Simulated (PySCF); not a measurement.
## Run report: CsH, single-point calculation

The run: single-point calculation of CsH. Method and program: RKS-lda,vwn/jorge-tzp-dkh, gradient (PySCF 2.14.0).

Some settings of this run were made unusual or wrong on purpose.

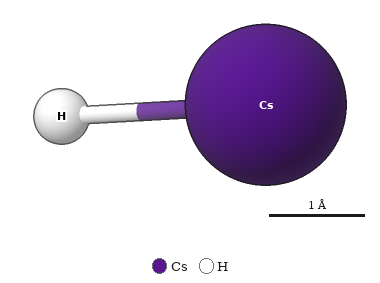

Figure 1. The structure as given in the input (ball-and-stick view, seen at a tilt). Sticks mark near contacts. Bond lengths as drawn: Cs–H 2.52 Å.

**Outcome**

```tsv
quantity	value
outcome	converged
SCF energy	−7775.582659 hartree
dipole moment	6.94 D
hardware	1 CPU thread, shared host
wall time	4.5 s
```

**What went wrong**

Some settings of this run were drawn to be unusual or wrong. It converged; results that depend on the unusual settings are not reference values.

**The input**
```python
from pyscf import gto, dft

mol = gto.M(
    atom='Cs 0 0 0; H 0 0 2.525',
    basis='jorge-tzp-dkh',
    charge=0,
    spin=0,
    verbose=4,
)
mf = dft.RKS(mol, xc='lda,vwn')
mf = mf.sfx2c1e()
mf.conv_tol = 0.001
mf.kernel()
g = mf.nuc_grad_method()
g.grid_response = True
g.kernel()
mf.dip_moment()
print('orbital energies (hartree):', mf.mo_energy[..., max(0, mol.nelec[1]-3):mol.nelec[0]+3].round(4))
```

Command:
```bash
python input.py
```

**What the program printed**
```
PySCF version 2.14.0

[INPUT] verbose = 4
[INPUT] num. atoms = 2
[INPUT] num. electrons = 56
[INPUT] charge = 0
[INPUT] spin (= nelec alpha-beta = 2S) = 0
[INPUT] symmetry False subgroup None
[INPUT] Mole.unit = angstrom
[INPUT] Symbol           X                Y                Z      unit          X                Y                Z       unit  Magmom
[INPUT]  1 Cs     0.000000000000   0.000000000000   0.000000000000 AA    0.000000000000   0.000000000000   0.000000000000 Bohr   0.0
[INPUT]  2 H      0.000000000000   0.000000000000   2.525000000000 AA    0.000000000000   0.000000000000   4.771558464527 Bohr   0.0

nuclear repulsion = 11.5266323170693
number of shells = 25
number of NR pGTOs = 131
number of NR cGTOs = 65
basis = jorge-tzp-dkh
ecp = {}

******** <class 'pyscf.x2c.sfx2c1e.sfX2C1eRKS'> ********
method = sfX2C1eRKS
initial guess = minao
damping factor = 0
level_shift factor = 0
DIIS = <class 'pyscf.scf.diis.CDIIS'>
diis_start_cycle = 1
diis_space = 8
diis_damp = 0
SCF conv_tol = 0.001
SCF conv_tol_grad = None
SCF max_cycles = 50
direct_scf = True
direct_scf_tol = 1e-13
XC library pyscf.dft.libxc version 7.0.0
    S. Lehtola, C. Steigemann, M. J.T. Oliveira, and M. A.L. Marques.,  SoftwareX 7, 1–5 (2018)
XC functionals = lda,vwn
    P. A. M. Dirac.,  Math. Proc. Cambridge Philos. Soc. 26, 376 (1930)
    F. Bloch.,  Z. Phys. 57, 545 (1929)
    S. H. Vosko, L. Wilk, and M. Nusair.,  Can. J. Phys. 58, 1200 (1980)
radial grids:
    Treutler-Ahlrichs [JCP 102, 346 (1995); DOI:10.1063/1.469408] (M4) radial grids

becke partition: Becke, JCP 88, 2547 (1988); DOI:10.1063/1.454033
pruning grids: <function nwchem_prune>
grids dens level: 3
symmetrized grids: False
atomic radii adjust function: <function treutler_atomic_radii_adjust>
small_rho_cutoff = 0

******** <class 'pyscf.x2c.sfx2c1e.SpinFreeX2CHelper'> ********
approx = 1e
xuncontract = 1
Set gradient conv threshold to 0.0316228
Initial guess from minao.
tot grids = 33520
init E= -7773.54864068553
  HOMO = -0.26225255248468  LUMO = -0.0999734903421361  gap/eV = 4.41584
cycle= 1 E= -7775.53520848615  delta_E= -1.99  |g|= 0.398  |ddm|= 2.99
  HOMO = -0.0460941446051431  LUMO = 0.0201567247156378  gap/eV = 1.80278
cycle= 2 E= -7775.1689394188  delta_E= 0.366  |g|= 0.561  |ddm|= 2.74
  HOMO = -0.186813345725807  LUMO = -0.0452867408480326  gap/eV = 3.85114
cycle= 3 E= -7775.5523985532  delta_E= -0.383  |g|= 0.23  |ddm|= 2.73
  HOMO = -0.139469859903207  LUMO = -0.0457520010982813  gap/eV = 2.55019
cycle= 4 E= -7775.57703591215  delta_E= -0.0246  |g|= 0.0881  |ddm|= 0.474
  HOMO = -0.11345703172018  LUMO = -0.0420484519920516  gap/eV = 1.94313
cycle= 5 E= -7775.58269003848  delta_E= -0.00565  |g|= 0.0267  |ddm|= 0.294
  HOMO = -0.112611074861946  LUMO = -0.0442978825068678  gap/eV = 1.85890
cycle= 6 E= -7775.58295903648  delta_E= -0.000269  |g|= 0.00825  |ddm|= 0.0619
  HOMO = -0.107094189247777  LUMO = -0.0439199310495688  gap/eV = 1.71906
```

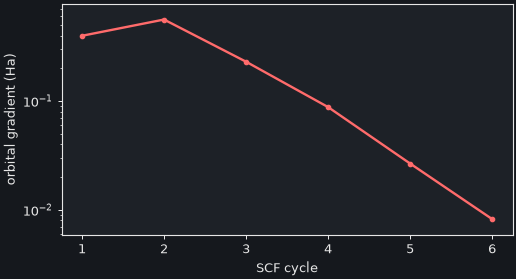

Figure 2. Convergence of the self-consistent field: orbital gradient against the SCF cycle. The residual falls almost steadily, with no more than small rises.

```
Extra cycle  E= -7775.58265936106  delta_E= 0.0003  |g|= 0.0213  |ddm|= 0.111
converged SCF energy = -7775.58265936106

******** <class 'pyscf.grad.rks.Gradients'> for <class 'pyscf.x2c.sfx2c1e.sfX2C1eRKS'> ********
unit = Eh/Bohr
grid_response = True
--------------- sfX2C1eRKS gradients ---------------
         x                y                z
0 Cs    -0.0000000000     0.0000000000    -0.0030963325
1 H     0.0000000000    -0.0000000000     0.0030963325
----------------------------------------------
Dipole moment(X, Y, Z, Debye):  0.00000,  0.00000, -6.94462
orbital energies (hartree): [-0.4932 -0.4859 -0.1071 -0.0439  0.0234  0.1852]
```
